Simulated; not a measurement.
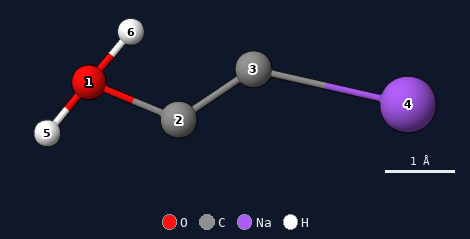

**Figure 1.** The structure as given in the input (ball-and-stick view, seen at a tilt; atoms are numbered from 1 in the order of the input). Sticks mark near contacts.

C$_{2}$H$_{2}$NaO (charge −1): geometry relaxation

- system: C$_{2}$H$_{2}$NaO, charge −1
- method: RKS PBE-D4/def2-SVPD

Figures and captions count atoms from 1; the log counts them from 0 in places.

## Input
```yaml
crystal:
  periodic: [false, false, false]
  atoms:
    - {symbol: O, position_ang: [-0.123886, 1.306625, -0.899155]}
    - {symbol: C, position_ang: [-0.100478, 0.157446, -0.061141]}
    - {symbol: C, position_ang: [0.918897, -0.675898, -0.011023]}
    - {symbol: Na, position_ang: [1.315467, -2.609963, 1.201517]}
    - {symbol: H, position_ang: [-0.972498, 1.736153, -0.743281]}
    - {symbol: H, position_ang: [0.704310, 0.842209, -1.097420]}
basis:
  gaussian: {orbitals: def2-SVPD}
total_charge: -1
hamiltonian: {xc: pbe, dispersion: d4}
relax: {f_tol: 0.03, max_steps: 250}
```

Run as:
```bash
dft run in.yaml --threads 2 --pin off --events-out ev --progress --plain --max-ram 4352MiB
```

## Log
```
Functional definition: PBE
  name "PBE"
  cite "Perdew, Burke & Ernzerhof, Phys. Rev. Lett. 77, 3865 (1996) doi:10.1103/PhysRevLett.77.3865"
  parent pbe
  parameter kappa = 0.804
  parameter beta = 0.06672455060314922
  exchange = pbe_x(kappa = kappa, mu = beta*pi^2/3)
  correlation = pbe_c(beta = beta)
846 factors; their error is unknown
mean field evaluation 1: about -8536.5695 eV, gradient 6.0e1 eV
mean field evaluation 2: about -8393.2736 eV, gradient 2.0e2 eV
mean field evaluation 4: about -8547.7569 eV, gradient 1.8e1 eV
mean field evaluation 8: about -8549.7776 eV, gradient 6.6e0 eV
mean field evaluation 16: about -8550.1724 eV, gradient 2.4e-1 eV
mean field evaluation 32: about -8549.8540 eV, gradient 1.9e-5 eV
mean field -8550.09706526 eV, -314.2102716843 hartree, gradient 1.5e-5 eV, S^2 0.000000; 1 other end points of the search recorded, 0 dependent functions left out
the calculation of the forces begins
reference -8550.09710628 eV, -314.2102731918 hartree; 17, 17 occupied and 80, 80 virtual orbitals, 846 factors
relax step   1: F+E_penalty+E_count = -8550.20083392 eV  Δ(F+E_penalty+E_count) = +0.000e0 eV  max|allowed force component| = 4.631e0 eV/Å  Δτ_max = 0.0000 Å  (103 SCF iters, accepted)
these checks for a lower state are left out or cut short: starts, cluster_reference, orbital_swaps, neighbouring_geometries, increment
846 factors; their error is unknown
mean field -8550.70229669 eV, -314.2325135292 hartree, gradient 1.7e-5 eV, S^2 0.000000; 1 other end points of the search recorded, 0 dependent functions left out
[... from here on the field's lines of each further geometry are left out, up to the last ...]
relax step   2: F+E_penalty+E_count = -8550.80717904 eV  Δ(F+E_penalty+E_count) = -6.063e-1 eV  max|allowed force component| = 2.490e0 eV/Å  Δτ_max = 0.0773 Å  (88 SCF iters, accepted)
relax step   3: F+E_penalty+E_count = -8551.41342015 eV  Δ(F+E_penalty+E_count) = -6.062e-1 eV  max|allowed force component| = 1.406e0 eV/Å  Δτ_max = 0.1948 Å  (96 SCF iters, accepted)
relax step   4: F+E_penalty+E_count = -8551.76423739 eV  Δ(F+E_penalty+E_count) = -3.508e-1 eV  max|allowed force component| = 2.665e0 eV/Å  Δτ_max = 0.1909 Å  (76 SCF iters, accepted)
relax step   5: F+E_penalty+E_count = -8552.24146202 eV  Δ(F+E_penalty+E_count) = -4.772e-1 eV  max|allowed force component| = 3.354e0 eV/Å  Δτ_max = 0.1949 Å  (45 SCF iters, accepted)
relax step   6: F+E_penalty+E_count = -8552.51005060 eV  Δ(F+E_penalty+E_count) = -2.686e-1 eV  max|allowed force component| = 5.204e0 eV/Å  Δτ_max = 0.1951 Å  (40 SCF iters, accepted)
relax step   7: F+E_penalty+E_count = -8553.27913735 eV  Δ(F+E_penalty+E_count) = -7.691e-1 eV  max|allowed force component| = 2.465e0 eV/Å  Δτ_max = 0.1954 Å  (40 SCF iters, accepted)
relax step   8: F+E_penalty+E_count = -8553.81974858 eV  Δ(F+E_penalty+E_count) = -5.406e-1 eV  max|allowed force component| = 1.110e0 eV/Å  Δτ_max = 0.2000 Å  (40 SCF iters, accepted)
relax step   9: F+E_penalty+E_count = -8554.02273474 eV  Δ(F+E_penalty+E_count) = -2.030e-1 eV  max|allowed force component| = 1.347e0 eV/Å  Δτ_max = 0.1936 Å  (50 SCF iters, accepted)
relax step  10: F+E_penalty+E_count = -8554.22510416 eV  Δ(F+E_penalty+E_count) = -2.024e-1 eV  max|allowed force component| = 8.591e-1 eV/Å  Δτ_max = 0.1983 Å  (45 SCF iters, accepted)
relax step  11: F+E_penalty+E_count = -8554.38384519 eV  Δ(F+E_penalty+E_count) = -1.587e-1 eV  max|allowed force component| = 7.645e-1 eV/Å  Δτ_max = 0.1951 Å  (45 SCF iters, accepted)
relax step  12: F+E_penalty+E_count = -8554.44141981 eV  Δ(F+E_penalty+E_count) = -5.757e-2 eV  max|allowed force component| = 2.026e0 eV/Å  Δτ_max = 0.1945 Å  (45 SCF iters, accepted)
relax step  13: F+E_penalty+E_count = -8554.50262149 eV  Δ(F+E_penalty+E_count) = -6.120e-2 eV  max|allowed force component| = 1.451e0 eV/Å  Δτ_max = 0.1373 Å  (46 SCF iters, accepted)
relax step  14: F+E_penalty+E_count = -8554.54483112 eV  Δ(F+E_penalty+E_count) = -4.221e-2 eV  max|allowed force component| = 7.360e-1 eV/Å  Δτ_max = 0.0773 Å  (38 SCF iters, accepted)
relax step  15: F+E_penalty+E_count = -8554.55724859 eV  Δ(F+E_penalty+E_count) = -1.242e-2 eV  max|allowed force component| = 1.194e-1 eV/Å  Δτ_max = 0.0328 Å  (39 SCF iters, accepted)
relax step  16: F+E_penalty+E_count = -8554.55812652 eV  Δ(F+E_penalty+E_count) = -8.779e-4 eV  max|allowed force component| = 6.228e-2 eV/Å  Δτ_max = 0.0100 Å  (39 SCF iters, accepted)
relax step  17: F+E_penalty+E_count = -8554.55926908 eV  Δ(F+E_penalty+E_count) = -1.143e-3 eV  max|allowed force component| = 5.309e-2 eV/Å  Δτ_max = 0.0237 Å  (40 SCF iters, accepted)
relax step  18: F+E_penalty+E_count = -8554.55994614 eV  Δ(F+E_penalty+E_count) = -6.771e-4 eV  max|allowed force component| = 5.155e-2 eV/Å  Δτ_max = 0.0145 Å  (40 SCF iters, accepted)
relax step  19: F+E_penalty+E_count = -8554.56101461 eV  Δ(F+E_penalty+E_count) = -1.068e-3 eV  max|allowed force component| = 4.589e-2 eV/Å  Δτ_max = 0.0398 Å  (45 SCF iters, accepted)
relax step  20: F+E_penalty+E_count = -8554.56100474 eV  Δ(F+E_penalty+E_count) = +9.865e-6 eV  max|allowed force component| = 6.135e-2 eV/Å  Δτ_max = 0.0111 Å  (41 SCF iters, rejected (line search))
the calculation of the forces begins
reference -8554.45307708 eV, -314.3703521660 hartree; 17, 17 occupied and 80, 80 virtual orbitals, 846 factors
relax step  21: F+E_penalty+E_count = -8554.56110984 eV  Δ(F+E_penalty+E_count) = -9.524e-5 eV  max|allowed force component| = 3.362e-3 eV/Å  Δτ_max = 0.0054 Å  (41 SCF iters, accepted)
846 factors; their error is unknown
mean field evaluation 224: about -8554.0938 eV, gradient 9.8e0 eV
mean field evaluation 256: about -8554.3698 eV, gradient 7.6e-1 eV
```

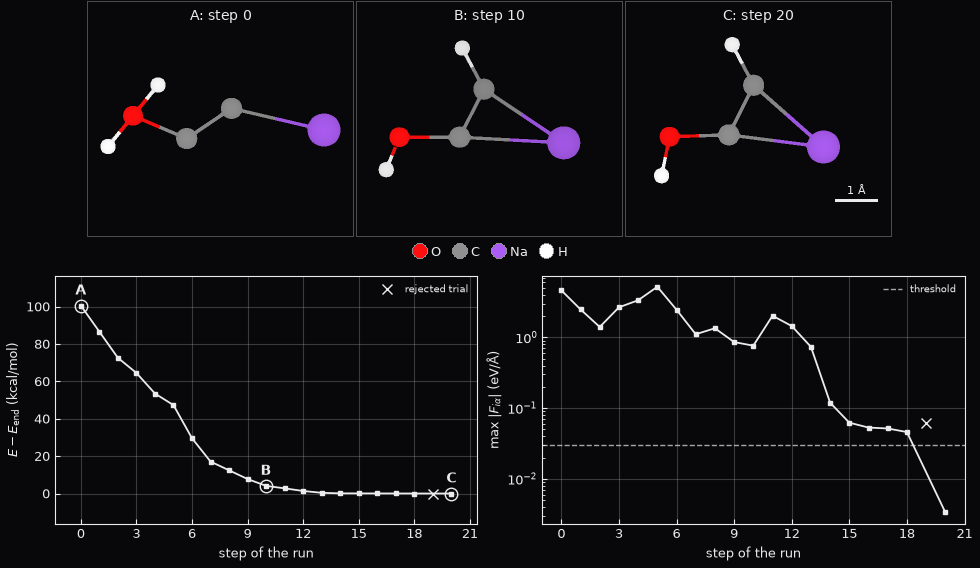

**Figure 2.** Frames of the relaxation (ball-and-stick view, seen at a tilt) above the curves, on which the letters mark them (the first geometry is step 0 here and step 1 in the log).

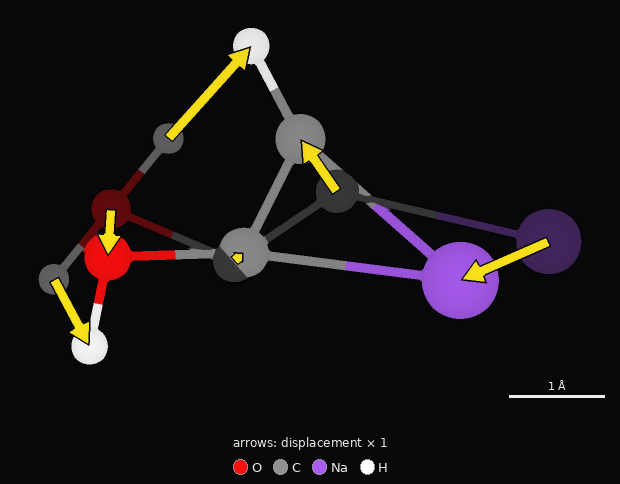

**Figure 3.** Start (faint) and end (solid) with the displacements as yellow arrows, at true length (ball-and-stick view, seen at a tilt). The two geometries are laid on each other by the best rigid fit. H6 moves most after the best rigid fit: 1.32 Å. By element the largest moves are H 1.32 Å, Na 1.03 Å, C 0.68 Å, O 0.51 Å. Among the contacts that change: O1–H6 0.970 → 2.716 Å, C2–Na4 3.355 → 2.324 Å, C3–H6 1.879 → 1.118 Å, C3–Na4 2.317 → 2.269 Å. New bonds form: C2–Na4 (3.36 → 2.32 Å), C3–H6 (1.88 → 1.12 Å). Bonds break: O1–H6 (0.97 → 2.72 Å). Among the angles that change: C2–C3–Na4 132.9° → 75.1°, O1–C2–C3 123.1° → 118.4°, C2–O1–H5 106.2° → 103.4°. After 20 geometry steps the energy has fallen by 100.6 kcal/mol. The largest force component goes from 4.6 to 0.0034 eV/Å. The line search rejected the trial step at point 19 (counted from 0) and went back. (Atoms are counted from 1 in the order of the input.)

```
mean field -8554.45303020 eV, -314.3703504434 hartree, gradient 1.6e-5 eV, S^2 0.000000; 6 other end points of the search recorded, 0 dependent functions left out
the calculation of the forces begins
reference -8554.45307708 eV, -314.3703521660 hartree; 17, 17 occupied and 80, 80 virtual orbitals, 846 factors
Total energy: -8554.56115672 eV, -314.3743240195 hartree
Atom 0 at    -0.510007     1.318357    -0.639930 Å, force     0.000960     0.001046    -0.002630 eV/Å
Atom 1 at     0.007668     0.092505    -0.072153 Å, force     0.000305    -0.003362     0.003025 eV/Å
Atom 2 at     1.215792    -0.350296    -0.489069 Å, force     0.002609     0.001639    -0.002890 eV/Å
Atom 3 at     0.528540    -1.883073     1.036035 Å, force    -0.002372     0.000221     0.000962 eV/Å
Atom 4 at    -1.366893     1.427356    -0.197820 Å, force     0.000897    -0.001039     0.000858 eV/Å
Atom 5 at     1.866713     0.151722    -1.247566 Å, force    -0.002400     0.001495     0.000675 eV/Å
Dipole moment:    -0.550095    -0.130464     0.429532 e Å
```

## Trajectory as extended XYZ (Å, eV, eV/Å), 21 frames, from step=1 to step=21
```
6
Properties=species:S:1:pos:R:3:forces:R:3 step=1 energy=-8550.20083
O    -0.1239    1.3066   -0.8992   -1.7470   2.1456   0.0205
C    -0.1005    0.1574   -0.0611   -0.6127  -3.9231   3.4601
C     0.9189   -0.6759   -0.0110   -0.7674   1.4788  -0.7361
Na    1.3155   -2.6100    1.2015   -0.0048   0.0138  -0.0123
H    -0.9725    1.7362   -0.7433   -1.4993   1.3458  -0.3639
H     0.7043    0.8422   -1.0974    4.6311  -1.0609  -2.3683
6
Properties=species:S:1:pos:R:3:forces:R:3 step=2 energy=-8550.80718
O    -0.1280    1.2976   -0.8908   -1.0565   0.8914   0.4141
C    -0.1238    0.1324    0.0081   -1.1681  -1.7428   2.1588
C     0.9103   -0.6578   -0.0235    0.1807   0.5799  -0.5940
Na    1.3186   -2.5941    1.1764   -0.0015   0.0504  -0.0336
H    -0.9954    1.7627   -0.7700   -0.4449   0.7160  -0.5047
H     0.7602    0.8159   -1.1108    2.4904  -0.4949  -1.4406
6
Properties=species:S:1:pos:R:3:forces:R:3 step=3 energy=-8551.41342
O    -0.1320    1.2529   -0.8522   -1.4061   0.8328   0.6038
C    -0.2156    0.0894    0.1745   -0.2721  -0.5661   0.5919
C     0.8868   -0.6011   -0.0558    0.1379   0.3333  -0.3237
Na    1.3436   -2.5415    1.0956   -0.0279   0.1181  -0.0544
H    -0.9872    1.8184   -0.8627    0.7538  -0.1721  -0.4460
H     0.8462    0.7385   -1.1098    0.8144  -0.5460  -0.3717
6
Properties=species:S:1:pos:R:3:forces:R:3 step=4 energy=-8551.76424
O    -0.1283    1.2478   -0.7432   -2.6646   2.6352  -0.1355
C    -0.3208    0.0050    0.3095    1.5053  -0.5796  -0.3879
C     0.8886   -0.4965   -0.1135   -0.9545   0.3791  -0.1216
Na    1.3601   -2.4267    0.9899   -0.0972   0.1318  -0.0204
H    -0.9405    1.8677   -0.9831    1.0592  -1.0511   0.2242
H     0.8827    0.5592   -1.0701    1.1519  -1.5154   0.4413
6
Properties=species:S:1:pos:R:3:forces:R:3 step=5 energy=-8552.24146
O    -0.1459    1.3094   -0.6715   -3.3541   3.3214  -0.3462
C    -0.3241   -0.0152    0.3748    2.1686  -0.3780  -1.1861
C     0.8906   -0.4423   -0.2020   -1.7834  -0.9803   1.4912
Na    1.3456   -2.3470    0.9220   -0.1306   0.1308   0.0300
H    -0.9487    1.8557   -1.0620    1.0008  -1.2563   0.8603
H     0.9242    0.3960   -0.9719    2.0986  -0.8376  -0.8492
6
Properties=species:S:1:pos:R:3:forces:R:3 step=6 energy=-8552.51005
O    -0.1797    1.4181   -0.6139   -2.6322   1.8939  -0.2107
C    -0.2998    0.0179    0.3926    2.4610  -0.3364  -2.1906
C     0.8672   -0.4600   -0.2893   -3.5637  -3.7742   5.2036
Na    1.3099   -2.2941    0.8977   -0.1142  -0.0071   0.1495
H    -1.0227    1.8005   -1.0791    1.2470  -1.1103   1.1861
H     1.0669    0.2742   -0.9185    2.6021   3.3342  -4.1379
6
Properties=species:S:1:pos:R:3:forces:R:3 step=7 energy=-8553.27914
O    -0.1947    1.5248   -0.5726   -2.4650   0.3950  -0.2023
C    -0.2138    0.1046    0.3840    1.2472  -0.4981  -1.9328
C     0.8199   -0.5220   -0.3461   -1.6216   0.9347   1.5747
Na    1.2197   -2.2882    0.9098   -0.0995  -0.1255   0.2693
H    -1.1147    1.6319   -1.0432    1.9225  -0.4770   1.2954
H     1.2253    0.3055   -0.9425    1.0164  -0.2290  -1.0044
6
Properties=species:S:1:pos:R:3:forces:R:3 step=8 energy=-8553.81975
O    -0.2550    1.5646   -0.4934   -0.4083  -0.3649   0.6138
C    -0.2391    0.1117    0.2731    0.7424   0.1717  -1.1096
C     0.8196   -0.4825   -0.3817   -0.4840   0.5871   0.4777
Na    1.1550   -2.2198    0.9544   -0.1841  -0.0696   0.2290
H    -1.1255    1.5583   -0.9349   -0.0300  -0.0470   0.1613
H     1.3868    0.2243   -1.0281    0.3640  -0.2773  -0.3722
6
Properties=species:S:1:pos:R:3:forces:R:3 step=9 energy=-8554.02274
O    -0.3004    1.5919   -0.4090   -1.3470  -0.7727  -0.1867
C    -0.2351    0.1072    0.1553    0.6396   0.4657  -0.4085
C     0.8623   -0.4457   -0.4128    0.4220   0.4045  -0.4209
Na    1.0709   -2.1663    1.0147   -0.2282   0.0172   0.1075
H    -1.1963    1.5226   -0.8421    0.8265   0.3179   0.5138
H     1.5405    0.1468   -1.1167   -0.3129  -0.4325   0.3948
6
Properties=species:S:1:pos:R:3:forces:R:3 step=10 energy=-8554.22510
O    -0.3718    1.5762   -0.4191   -0.8591  -0.8223   0.0173
C    -0.1053    0.1408    0.1155   -0.0617   0.6270  -0.3115
C     0.9727   -0.3938   -0.4564    0.8351  -0.0328  -0.3143
Na    0.8842   -2.1241    1.0400   -0.1687   0.1586  -0.0286
H    -1.3117    1.4493   -0.6985    0.5682   0.3377   0.3310
H     1.6737    0.1081   -1.1919   -0.3137  -0.2682   0.3061
6
Properties=species:S:1:pos:R:3:forces:R:3 step=11 energy=-8554.38385
O    -0.4312    1.4994   -0.4412   -0.3046  -0.5137  -0.1139
C    -0.0017    0.1532    0.0338   -0.5544   0.5311   0.0754
C     1.1371   -0.3309   -0.4362    0.7645  -0.0969  -0.6669
Na    0.6977   -2.0746    1.0682   -0.0245   0.3003  -0.2090
H    -1.4028    1.4116   -0.5312    0.3220   0.0777   0.2825
H     1.7426    0.0977   -1.3039   -0.2030  -0.2984   0.6319
6
Properties=species:S:1:pos:R:3:forces:R:3 step=12 energy=-8554.44142
O    -0.4578    1.4239   -0.5437   -2.0255   0.2905   0.0585
C     0.0231    0.1970   -0.0148    0.4636  -0.9244   0.0505
C     1.1763   -0.3343   -0.4628    0.0407   0.4199  -0.1940
Na    0.6107   -1.9977    1.0456   -0.0109   0.2581  -0.1495
H    -1.4517    1.3883   -0.3445    1.8125   0.2146  -0.2171
H     1.8411    0.0793   -1.2903   -0.2803  -0.2587   0.4516
6
Properties=species:S:1:pos:R:3:forces:R:3 step=13 energy=-8554.50262
O    -0.5292    1.3976   -0.6086   -1.1055  -0.3184   0.5739
C     0.0201    0.1414   -0.0907   -0.1504   0.0698   0.0620
C     1.2066   -0.3347   -0.4868    0.1285   0.3750  -0.4001
Na    0.5700   -1.9461    1.0555    0.0184   0.1633  -0.1349
H    -1.4532    1.4276   -0.2128    1.4506  -0.0723  -0.5396
H     1.9275    0.0708   -1.2670   -0.3416  -0.2174   0.4386
6
Properties=species:S:1:pos:R:3:forces:R:3 step=14 energy=-8554.54483
O    -0.5351    1.3352   -0.6539   -0.7360   0.2796   0.2859
C     0.0133    0.1456   -0.0763   -0.1737  -0.1834   0.1574
C     1.1958   -0.3157   -0.4808    0.4821  -0.1051  -0.2024
Na    0.5555   -1.9314    1.0357    0.0246   0.1100  -0.0693
H    -1.3966    1.4317   -0.1873    0.5716  -0.0015  -0.3481
H     1.9090    0.0911   -1.2479   -0.1686  -0.0996   0.1764
6
Properties=species:S:1:pos:R:3:forces:R:3 step=15 energy=-8554.55725
O    -0.5374    1.3469   -0.6449    0.1157  -0.0352  -0.0419
C    -0.0056    0.1221   -0.0890   -0.0358  -0.0117   0.0239
C     1.1880   -0.3317   -0.4918    0.0621  -0.0441   0.0090
Na    0.5755   -1.9194    1.0362   -0.0133   0.0441  -0.0259
H    -1.3877    1.4446   -0.1941   -0.1194   0.0299   0.0503
H     1.9089    0.0940   -1.2268   -0.0094   0.0171  -0.0155
6
Properties=species:S:1:pos:R:3:forces:R:3 step=16 energy=-8554.55813
O    -0.5358    1.3437   -0.6425    0.0326  -0.0109  -0.0142
C    -0.0032    0.1190   -0.0881   -0.0433  -0.0003   0.0349
C     1.1926   -0.3312   -0.4907    0.0623  -0.0490  -0.0047
Na    0.5688   -1.9123    1.0340   -0.0122   0.0244  -0.0123
H    -1.3888    1.4420   -0.1927   -0.0304   0.0101   0.0095
H     1.9083    0.0953   -1.2305   -0.0089   0.0258  -0.0132
6
Properties=species:S:1:pos:R:3:forces:R:3 step=17 energy=-8554.55927
O    -0.5320    1.3334   -0.6393   -0.0295   0.0211   0.0038
C     0.0042    0.1121   -0.0810   -0.0425   0.0175   0.0126
C     1.2036   -0.3322   -0.4909    0.0338  -0.0518   0.0111
Na    0.5498   -1.8982    1.0316   -0.0001  -0.0006   0.0024
H    -1.3875    1.4358   -0.1910    0.0531  -0.0204  -0.0176
H     1.9037    0.1057   -1.2399   -0.0148   0.0341  -0.0122
6
Properties=species:S:1:pos:R:3:forces:R:3 step=18 energy=-8554.55995
O    -0.5271    1.3307   -0.6402   -0.0120   0.0147  -0.0025
C     0.0051    0.1084   -0.0796   -0.0516   0.0049   0.0274
C     1.2057   -0.3366   -0.4899    0.0097  -0.0411   0.0196
Na    0.5472   -1.8975    1.0333   -0.0013   0.0077  -0.0033
H    -1.3828    1.4354   -0.1935    0.0381  -0.0187  -0.0098
H     1.8937    0.1162   -1.2406    0.0169   0.0325  -0.0314
6
Properties=species:S:1:pos:R:3:forces:R:3 step=19 energy=-8554.56101
O    -0.5106    1.3200   -0.6384   -0.0045   0.0090  -0.0109
C     0.0062    0.0930   -0.0732   -0.0232   0.0179   0.0119
C     1.2134   -0.3481   -0.4889    0.0459  -0.0194  -0.0219
Na    0.5316   -1.8840    1.0354   -0.0030  -0.0085   0.0064
H    -1.3686    1.4282   -0.1985   -0.0056  -0.0009   0.0054
H     1.8698    0.1473   -1.2469   -0.0096   0.0019   0.0091
6
Properties=species:S:1:pos:R:3:forces:R:3 step=20 energy=-8554.56100 accepted=F
O    -0.5098    1.3157   -0.6420    0.0001  -0.0007   0.0098
C     0.0089    0.0923   -0.0695    0.0613  -0.0395  -0.0278
C     1.2185   -0.3523   -0.4897   -0.0602   0.0323   0.0285
Na    0.5251   -1.8832    1.0370    0.0002   0.0166  -0.0099
H    -1.3652    1.4273   -0.1973    0.0112  -0.0027  -0.0049
H     1.8643    0.1567   -1.2490   -0.0127  -0.0060   0.0043
6
Properties=species:S:1:pos:R:3:forces:R:3 step=21 energy=-8554.56111
O    -0.5100    1.3184   -0.6399    0.0010   0.0010  -0.0026
C     0.0077    0.0925   -0.0722    0.0003  -0.0034   0.0030
C     1.2158   -0.3503   -0.4891    0.0026   0.0016  -0.0029
Na    0.5285   -1.8831    1.0360   -0.0024   0.0002   0.0010
H    -1.3669    1.4274   -0.1978    0.0009  -0.0010   0.0009
H     1.8667    0.1517   -1.2476   -0.0024   0.0015   0.0007
```

## Key numbers

| quantity | value |
| --- | --- |
| outcome | converged |
| total energy | −8554.5612 eV |
| mean-field energy | −8554.4531 eV |
| dispersion energy | −0.1081 eV |
| SCF solution under orbital rotations | stable |
| largest force (length of the vector) at the end | 0.005 eV/Å |
| hardware | 2 threads of Arm Neoverse V2, 23 GiB of memory available, shared host |
| wall time | 40 s (CPU time 76 s) |
| peak memory | 0.17 GiB |
